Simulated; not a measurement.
# CdF₂: valence photoemission at five photon energies

CdF₂ in the cubic space group Fm3̄m, a = 5.388 Å. Computed with PBEsol (a plane-wave cutoff of 420 eV and 8 × 8 × 8 k-points); the density of states was taken on 14 × 14 × 14 k-points. Each shell's density of states is weighted with its atomic cross section and broadened (Gaussian of 0.3 eV, Lorentzian of 0.1 eV growing by 0.03 eV per eV of depth).

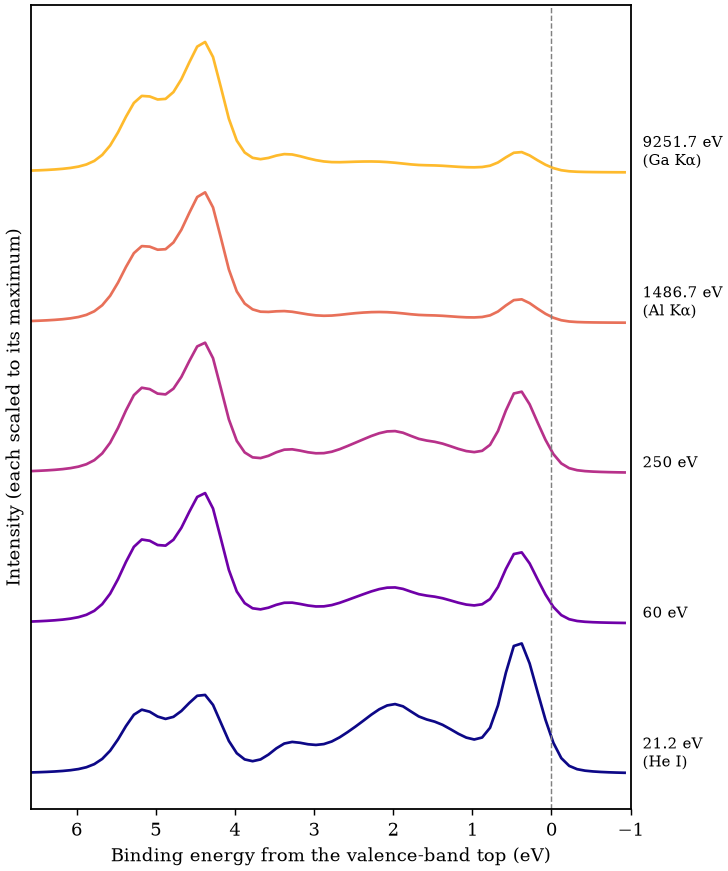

Shares of the plotted intensity:

| photon energy | Cd 4d (%) | F 2p (%) |
| --- | --- | --- |
| 21.2 eV (He I) | 29 | 71 |
| 60 eV | 63 | 37 |
| 250 eV | 58 | 41 |
| 1486.7 eV (Al Kα) | 94 | 5 |
| 9251.7 eV (Ga Kα) | 91 | 2 |

The strongest peak in the plot lies at 0.4 eV for 21.2 eV photons and at 4.4 eV for 60 eV photons. Cd 4d gives 29 % of the plotted intensity at 21.2 eV and 91 % at 9251.7 eV.

The levels are Kohn–Sham ones, so measured peaks can lie elsewhere, and satellites and background are missing. With PBEsol, a closed shell like Cd 4d comes out too close to the valence-band top.

The run (SCF, bands and DOS, PBEsol, CdF2, 3 atoms, k-mesh 8×8×8, cutoff 420 eV, dense mesh 14×14×14) took 4.1 s on 2 threads of AMD EPYC 7R43 (Zen 3), shared host.
